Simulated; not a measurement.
# Relaxation around Ni on the B site in BP

Ni on the B site in BP, a crystal with space group F4̄3m: charge state +1, in a supercell of 54 atoms whose total spin moment was set to 4 μB. The atoms were relaxed with r²SCAN.

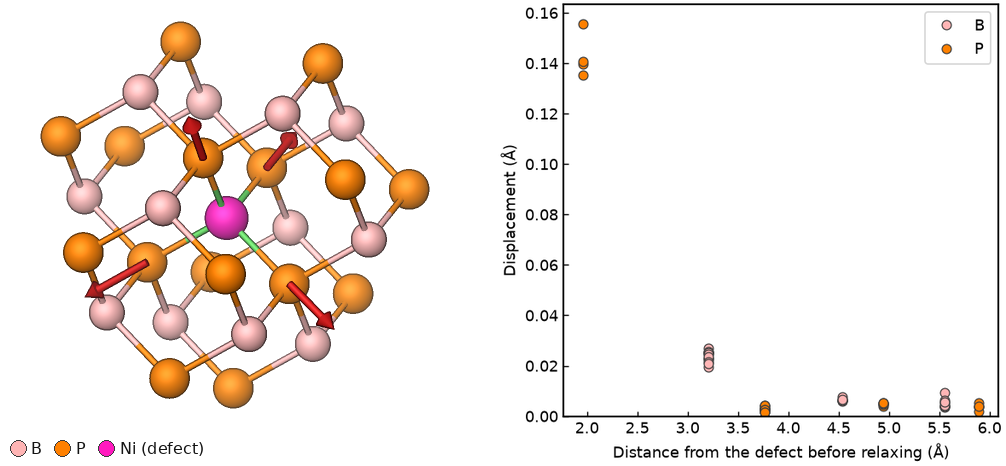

Left: the surroundings of the defect before relaxing, with arrows 10 times as long as the displacements. Right: how far each other atom moves.

The nearest neighbours of the Ni atom are four P. Their distance from it grows from 1.96 to 2.11 Å on average. The largest displacement of another atom is 0.16 Å; beyond 4.8 Å, half the shortest distance between a defect and its periodic image, no atom moves by more than 0.01 Å.

The run (relaxation of atoms, r2SCAN, spin-polarised, NiB26P27, 54 atoms, charge +1, k-mesh 2×2×2, cutoff 500 eV) took 10 min on 4 threads of Arm Neoverse V1, shared host.
